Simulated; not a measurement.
## Single-point calculation, with input and output: ScPt

- system: ScPt (P4mm, 2 atoms in the cell)
- method: DFT PBEsol, scalar-relativistic, plane waves, PAW, no spin polarisation

The structure derives from an entry of the Crystallography Open Database. It belongs to a series of runs on one base structure; here: atom 1 (Sc) moved by (+0.000, -0.150) A along [1 1 0] and z. Figures and captions count atoms from 1; the log counts them from 0 in places.

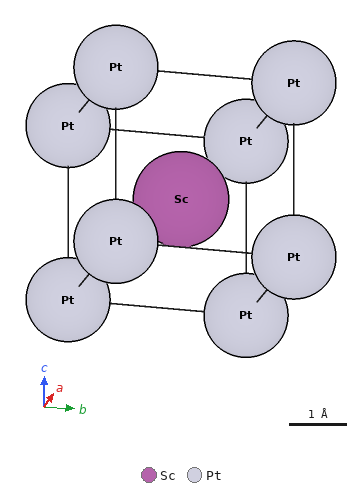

Fig. 1: The structure as given in the input (spheres-only view of the cell of the calculation, seen at an oblique angle). An atom can appear more than once, as a periodic image.

The input:
```yaml
crystal:
  lattice:
    - [3.27, 0.0, 0.0]
    - [0.0, 3.27, 0.0]
    - [0.0, 0.0, 3.27]
  atoms:
    - { symbol: Sc, position: [0.5, 0.5, 0.4541284404] }
    - { symbol: Pt, position: [0.0, 0.0, 0.0] }
basis:
  ecutwfc: 420
kpoints:
  mp_grid: { grid: [14, 14, 14] }
hamiltonian:
  xc: pbesol
scf:
  occupations: { method: gaussian, width: 0.15 }
output:
  forces: true
  stress: true
  eigenvalues: true
  write_density: true
  write_potential: true
  elf: true
  volumetric_format: npy
```

Command:
```bash
dft run input.yaml --threads 1 --pin off --max-ram 2560MiB --backend cpu --events-out ev --progress --plain --runs-dir out
```

Output:
```
Engine: dft, aarch64-unknown-linux-gnu
Pseudopotentials: kind: paw
Pseudopotential: Sc, paw, valence charge 11, recommended cutoff 420 eV (normal), Sc.paw
Pseudopotential: Pt, paw, valence charge 18, recommended cutoff 420 eV (normal), Pt.paw
Functional definition: PBEsol
  exchange = pbesol_x
  correlation = pbesol_c
Crystal: 2 atoms, lattice volume = 34.966 Å³
Basis set: ecut = 420 eV, 691 PW (Γ), exchange–correlation on 48×48×48 points (8 copies of the dense FFT grid, shifted against one another)
Bands: 19, of which v1, the nominal top of the filled ones, is band 15 counted from 1 (14 counted from 0)
Symmetry: 8 space group operations
Space group: P4mm (ITA 99), of the structure as read, at distance tolerance 3.3e-5 Å
k-points: 288 of 2744 (time reversal used)
Non-local potential: Sc, projectors of the file, l = 0: 3, l = 1: 2, l = 2: 3, l = 3: 1
Non-local potential: Pt, projectors of the file, l = 0: 3, l = 1: 2, l = 2: 2, l = 3: 1
PAW form: soft (Blöchl's): semilocal exchange-correlation on the pseudo side does not see the compensation charge
PAW frozen core: Sc, regenerated for the run's functional, and the local potential with it (the file was generated under x = pbe(κ = 0.804, μ = 0.2195149727645171), c = pbe(β = 0.06672455060314922))
PAW frozen core: Pt, regenerated for the run's functional, and the local potential with it (the file was generated under x = pbe(κ = 0.804, μ = 0.2195149727645171), c = pbe(β = 0.06672455060314922))
PAW one-centre angular grid: Sc, 590 points (default); XC on 64 Gauss nodes
PAW one-centre angular grid: Pt, 590 points (default); XC on 64 Gauss nodes
Initial density: superposition of atomic densities (neutral atoms: chi_scale 0, normalization atom), corrected by the library's trained network
Initial wavefunctions: pseudopotential atomic-orbital guess
Functional: x = pbesol(κ = 0.804, μ = 0.12345679012345678), c = pbesol(β = 0.046)
SCF iter   1: F=—  HF=-14497.575200 eV  |F-HF|=—  |Δ(HF+E_count)|=         —  Δρ=7.29e-3  dr2=2.07e-2  ethr=1.77e-3  ⟨swp⟩=4.2  Hψ=21383  notcnv=0
preconditioner: auto → none  [metal: Δε(μ)=0.004 eV  Ē_g=5.652 eV  σ=0.150 eV  W_gap=0.01  n_scr=6 (ndim 8)  ℏωp=22.6 eV  f_vac=0.000  D(μ)=1.06/eV (n_scr^D=6)  sad-step TF]
SCF iter   2: F=—  HF=-14497.571480 eV  |F-HF|=—  |Δ(HF+E_count)|=   3.72e-3  Δρ=3.78e-3  dr2=5.78e-3  ethr=7.15e-5  ⟨swp⟩=1.2  Hψ=7924  notcnv=0
SCF iter   3: F=—  HF=-14497.569998 eV  |F-HF|=—  |Δ(HF+E_count)|=   1.48e-3  Δρ=3.27e-4  dr2=3.25e-5  ethr=1.99e-5  ⟨swp⟩=2.0  Hψ=7179  notcnv=0
SCF iter   4: F=—  HF=-14497.570004 eV  |F-HF|=—  |Δ(HF+E_count)|=   5.37e-6  Δρ=6.27e-5  dr2=1.80e-6  ethr=1.12e-7  ⟨swp⟩=2.2  Hψ=8135  notcnv=0
SCF iter   5: F=—  HF=-14497.570003 eV  |F-HF|=—  |Δ(HF+E_count)|=   4.90e-7  Δρ=2.24e-5  dr2=2.74e-7  ethr=6.20e-9  ⟨swp⟩=2.0  Hψ=8154  notcnv=0
SCF iter   6: F=-14497.570003 eV  HF=-14497.570003 eV  |F-HF|=4.77e-9  |Δ(HF+E_count)|=   7.80e-8  Δρ=4.80e-6  dr2=7.20e-9  ethr=3.45e-10  ⟨swp⟩=7.7  Hψ=30593  notcnv=0
SCF 1 converged in 6 iterations: F = -14497.570003 eV  dr2 = 7.20e-9
  greatest PAW one-centre occupation: 1.000 electrons in one spin orbital (limit 2), on the Pt atom at site 1 (counted from 0), in its partial waves of l = 0
```

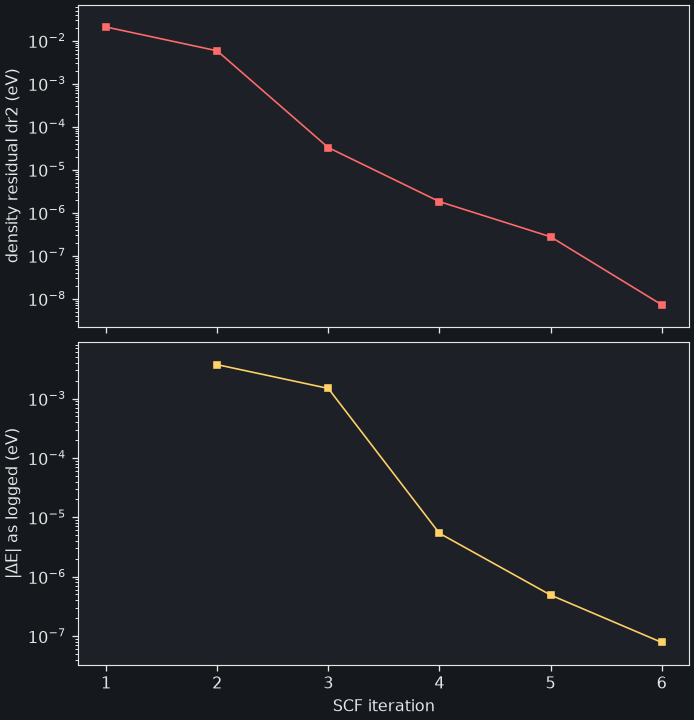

Fig. 2: Convergence of the self-consistent field: density residual dr2 and size of the energy change against the SCF iteration. The residual falls at every step.

```
SCF converged after 6 iterations
Free energy (F): -14497.570003 eV
Harris-Foulkes:  -14497.570003 eV  (|F-HF|=4.77e-9)
Internal energy: -14497.558261 eV  (E = F + TS)
E sigma→0 (E₀):  -14497.564132 eV
Entropy (-TS):   -0.011742 eV (-5.871 meV/atom)
Fermi energy:    17.024052 eV
--- Per-component energies (eV) ---
  E_band       = -335.633141
  E_kinetic    = 901.929605
  E_local      = -2509.506431  (includes V_loc(G=0)·N_el)
  E_nonlocal   = 284.697056
  E_hartree    = 914.341681
  E_xc         = -365.728312
  E_vxc        = -433.641874  (∫ρ·V_xc dr)
  E_paw        = -10248.352046  (= ΣΔE_a)
  E_vpaw       = -407.793504  (= ΣTr[D̂ρ^β])
  E_aug_tail   = 0.000197  (compensation charges beyond the density's cutoff)
  E_ewald      = -3475.356019
  E_core_change = 0.416006  (= ΣΔE_core)
  E_smearing   = -0.011742  (= −TS)
  E_closure    = 0.000000  (closes the sum)
  Σ components = -14497.570003   (vs F -14497.570003, Δ=0.00e0)
--- Forces (eV/Å), atoms counted from 1 ---
  atom   1  Sc    -0.00000000     0.00000000     0.54027619
  atom   2  Pt     0.00000000     0.00000000    -0.54033814
  max |Σ_I F_I| component: 6.19e-5 eV/Å
--- Stress (GPa, compression-positive) ---
       -0.266640       0.000000       0.000000
        0.000000      -0.266640       0.000000
        0.000000       0.000000      -0.595542
  P = ⅓ Tr σ = -0.3763 GPa (-3.763 kbar)
--- Band table (eV; the first three rows and the last of 288) ---
  k-point 0: bands = ["-81.6334", "-35.8045", "-35.8045", "-35.7960", "-32.5184", "-11.1459", "-11.1391", "-11.1391", "8.9223", "11.7671", "11.8363", "14.1567", "14.2267", "14.2267", "18.3768", "18.5732", "20.5006", "20.5006", "20.5928"]
  k-point 1: bands = ["-81.6333", "-35.8043", "-35.8043", "-35.7981", "-32.5169", "-11.1584", "-11.1385", "-11.1385", "9.0159", "11.8000", "11.8953", "14.1741", "14.2046", "14.2046", "18.3934", "18.5025", "20.3012", "20.3012", "20.5576"]
  k-point 2: bands = ["-81.6332", "-35.8041", "-35.8039", "-35.8039", "-32.5126", "-11.1932", "-11.1369", "-11.1369", "9.2897", "11.8953", "12.0659", "14.1436", "14.1436", "14.2236", "18.3025", "18.4153", "19.8479", "19.8479", "20.4583"]
  k-point 287: bands = ["-81.6309", "-35.8350", "-35.8350", "-35.8257", "-32.4566", "-11.3325", "-11.3262", "-11.3262", "12.7110", "12.7152", "12.7152", "15.4932", "15.5031", "15.6288", "15.6626", "15.6626", "20.1002", "20.7824", "20.7910"]
```

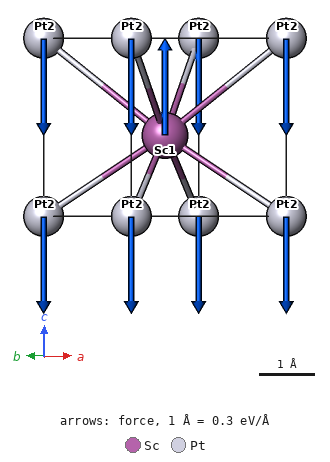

Fig. 3: Forces on the atoms as blue arrows (ball-and-stick view of the cell of the calculation, seen at an oblique angle; atoms are numbered from 1 in the order of the input). The largest act on Pt2 (0.54 eV/Å); Sc1 (0.54 eV/Å). The geometry is not a stationary point of this energy.

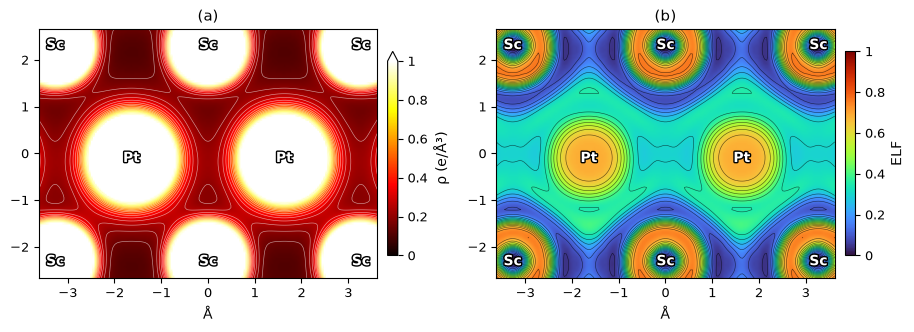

Fig. 4: (a) valence electron density; (b) ELF on the (011) plane of the conventional cell. Sc–Pt (2.75 Å): ρ at the midpoint is about 0.31 e/Å³, with its minimum of 0.27 e/Å³ about 1.2 Å from Sc; the ELF is about 0.30 at the midpoint, which marks ionic bonding with no shared pair. Sc–Pt (2.92 Å): ρ is about 0.23 e/Å³ halfway, with its minimum of 0.2 e/Å³ about 1.3 Å from Sc; the ELF is about 0.30 at the midpoint (ionic bonding with no shared pair). Away from the nuclei the density in this plane falls to 0.11 e/Å³ at its lowest. The strong features right at Sc and Pt lie inside the PAW spheres (semicore, d or f shells) and say nothing about bonding. Core electrons are frozen (PAW), so the fields are smoothed inside the atomic spheres.

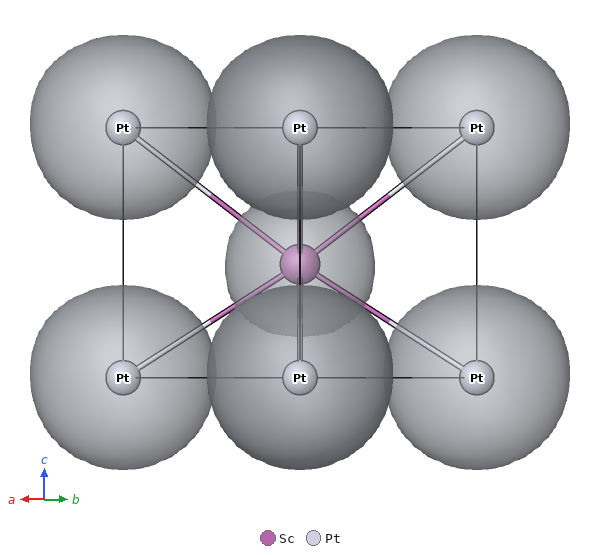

Fig. 5: Isosurface of the valence electron density at 0.4 e/Å³ (grey), seen along [110]. Sticks mark near contacts. The outline is the cell set on symmetry axes. At this value the density breaks into separate islands; it holds about 80 % of the electrons treated as valence (semicore included). It is pinched off along the Sc–Pt (2.75 Å) and Sc–Pt (2.92 Å) contacts. On the grid the lowest density along these lines, outside the cores, is 0.27 e/Å³ (Sc–Pt, 2.75 Å) and 0.2 e/Å³ (Sc–Pt, 2.92 Å).

Key numbers:

```json
{"quantity": "outcome", "value": "converged"}
{"quantity": "space group (tolerance 0.01 Å)", "value": "P4mm (99)"}
{"quantity": "electrons treated", "value": "29"}
{"quantity": "free energy", "value": "−14497.5700 eV"}
{"quantity": "Fermi energy", "value": "17.024 eV"}
{"quantity": "gap on the k-point mesh", "value": "none (metallic)"}
{"quantity": "pressure", "value": "−0.38 GPa"}
{"quantity": "largest force (length of the vector)", "value": "0.540 eV/Å"}
{"quantity": "hardware", "value": "1 thread of Arm Neoverse V2, 24 GiB of memory available, shared host"}
{"quantity": "wall time", "value": "19 s"}
{"quantity": "peak memory", "value": "0.46 GiB"}
```

Remarks:

Spin–orbit coupling is left out, which matters for Pt.
